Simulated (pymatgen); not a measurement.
# Which form of ScAl?

ScAl is shown here in two structures: cubic Pm3̄m with a = 3.370 Å, and orthorhombic Cmcm with a = 4.327 Å, b = 10.500 Å and c = 3.771 Å; both cells were computed by DFT. Both patterns are computed, not measured: kinematic X-ray intensities for Cu Kα radiation (1.5418 Å) from 0° to 70°, with the atoms at rest and neutral spherical atoms. Lines under 1 % of the strongest are left out.

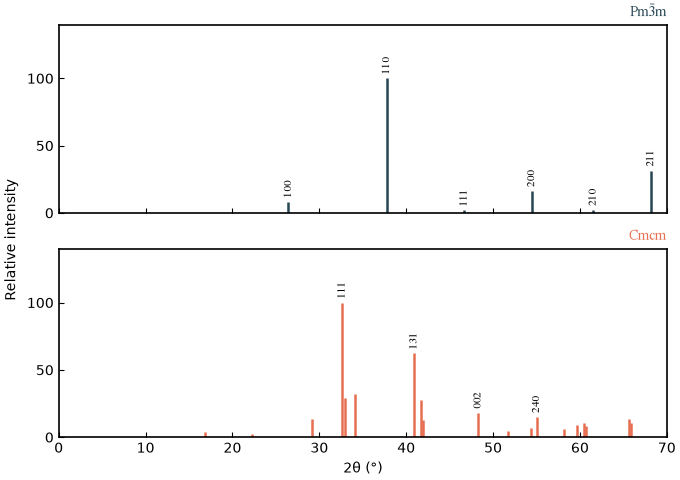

A line at 37.75° (100 %) points to Pm3̄m: Cmcm has none within 0.6° of it. A line at 32.63° (100 %) points to Cmcm: Pm3̄m has none within 0.6° of it. The Pm3̄m form takes 19.1 Å³ an atom, the Cmcm form 21.4 Å³. The simulation doesn't tell which of the two is stable.

Run times and hardware (pymatgen, X-ray powder pattern, ScAl): 2 runs, 1.1 to 1.2 s each, on 1 thread of AMD EPYC 9R45 (Zen 5), shared host.
